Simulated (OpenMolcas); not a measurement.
# B98/def2-TZVP (Cholesky decomposition) run of C2H4O (oxirane)

Aim: the vertical singlet–triplet gap of C2H4O (oxirane) at B98/def2-TZVP (Cholesky decomposition), from 2 runs. 

Program for the calculation: OpenMolcas 26.06.

**Measured values to compare with.**

NIST CCCBDB quotes, for the gas: dipole moment 1.89 D.

How close the calculation comes is told below.

### Step 1. The molecule

The species is C2H4O (7 atoms), meant as a singlet with charge 0. SMILES: `C1CO1`. The coordinates come from a PBE0-D4/def2-TZVP relaxation.

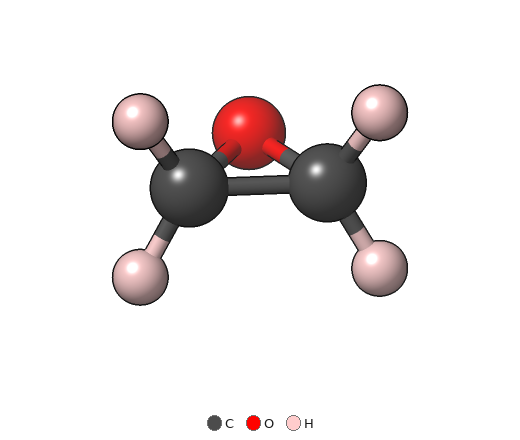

The structure, seen from a chosen angle (carbon dark grey, oxygen red, hydrogen pink).

### Step 2. The energy at B98/def2-TZVP (Cholesky decomposition)

job.input

```
&GATEWAY
 BASLIB=$CurrDir
 COORD
 7
 angstrom
 C       -0.604500      -0.272900      -0.303700
 C        0.650000       0.164200       0.297000
 O       -0.339900       1.100600      -0.086300
 H       -0.619200      -0.584700      -1.344900
 H       -1.378400      -0.703100       0.326900
 H        0.797000       0.054800       1.368500
 H        1.556200       0.173200      -0.303300
 BASIS=def2-TZVP
 GROUP=NoSym

&SEWARD
 HIGH

&SCF
 KSDFT=HYB_GGA_XC_SB98_2C
 PRORBITALS=1 1
```

The basis set def2-TZVP is read from a file made from the Basis Set Exchange's data (not shown).

Command:

```bash
export MOLCAS_MEM=1860
pymolcas job.input > job.log
```

Log:

```text
--- Start Module: gateway ---
[...]
--- Stop Module: gateway /rc=_RC_ALL_IS_WELL_ ---
--- Start Module: seward ---
[...]
      Basis functions          117
--- Stop Module: seward /rc=_RC_ALL_IS_WELL_ ---
[...]
--- Start Module: scf ---
[...]
       Convergence after  11 Iterations
[...]
::    Total KS-DFT energy                            -153.7916903833
[...]
      Total spin, S                                     0.0000000000
[...]
      Total electronic charge=   24.000000
      Total            charge=   -0.000000
[...]
      Dipole Moment (debye):
      Origin of the operator (angstrom)=   -0.1029    0.3460   -0.0321
                   X=  5.5924E-01               Y= -1.7811E+00               Z=  1.2788E-01           Total=  1.8712E+00
      Quadrupole Moment (debye*angstrom):
[...]
--- Stop Module: scf /rc=_RC_ALL_IS_WELL_ ---
[...]
```

Wall time 22 s (1 thread of Arm Neoverse V1, shared host); peak memory 0.097 GiB.

### Step 3. The triplet at the same level

job.inp

```
* C2H4O Kohn-Sham DFT
&GATEWAY
BasLib=$CurrDir
Coord
7
angstrom
C       -0.604500      -0.272900      -0.303700
C        0.650000       0.164200       0.297000
O       -0.339900       1.100600      -0.086300
H       -0.619200      -0.584700      -1.344900
H       -1.378400      -0.703100       0.326900
H        0.797000       0.054800       1.368500
H        1.556200       0.173200      -0.303300
Basis=def2-TZVP
Group=NoSym
&SEWARD
High
&SCF
UHF
Spin=3
KSDFT=HYB_GGA_XC_SB98_2C
PrOrbitals=1 1
```

The basis set def2-TZVP is read from a file made from the Basis Set Exchange's data (not shown).

Command:

```bash
export MOLCAS_MEM=1860
pymolcas job.inp > job.log
```

Log:

```text
--- Start Module: gateway ---
[...]
--- Stop Module: gateway /rc=_RC_ALL_IS_WELL_ ---
--- Start Module: seward ---
[...]
      Basis functions          117
--- Stop Module: seward /rc=_RC_ALL_IS_WELL_ ---
[...]
--- Start Module: scf ---
[...]
       Convergence after  19 Iterations
[...]
::    Total KS-DFT energy                            -153.5076161243
[...]
      Total spin, S                                     1.0015479993
[...]
      Total electronic charge=   24.000000
      Total            charge=   -0.000000
[...]
      Dipole Moment (debye):
      Origin of the operator (angstrom)=   -0.1029    0.3460   -0.0321
                   X= -1.3843E-02               Y=  5.0813E-02               Z= -2.6918E-03           Total=  5.2733E-02
      Quadrupole Moment (debye*angstrom):
[...]
--- Stop Module: scf /rc=_RC_ALL_IS_WELL_ ---
[...]
```

Wall time 49 s (1 thread of Arm Neoverse V1, shared host); peak memory 0.098 GiB.

### Step 4. Summary of results

At B98/def2-TZVP (Cholesky decomposition):

| quantity | value |
| --- | --- |
| singlet: total energy | -153.79169 Eh |
| singlet: dipole moment | 1.87 D |
| singlet: HOMO energy | -7.71 eV |
| singlet: LUMO energy | 1.67 eV |
| singlet: HOMO–LUMO gap | 9.39 eV |
| triplet: total energy | -153.50762 Eh |
| triplet: dipole moment | 0.05 D |
| triplet: HOMO energy (highest over α and β) | -0.59 eV |
| triplet: ⟨S²⟩ | 2.005 |
| vertical energy of the triplet above the singlet | 7.730 eV |

**Reading.** At this shape the triplet lies 7.73 eV (178 kcal/mol) above the singlet. At B98/def2-TZVP: Experiment gives 1.89 D for the dipole moment (NIST CCCBDB), so the computed value is 0.02 D (1.0 %) too low.
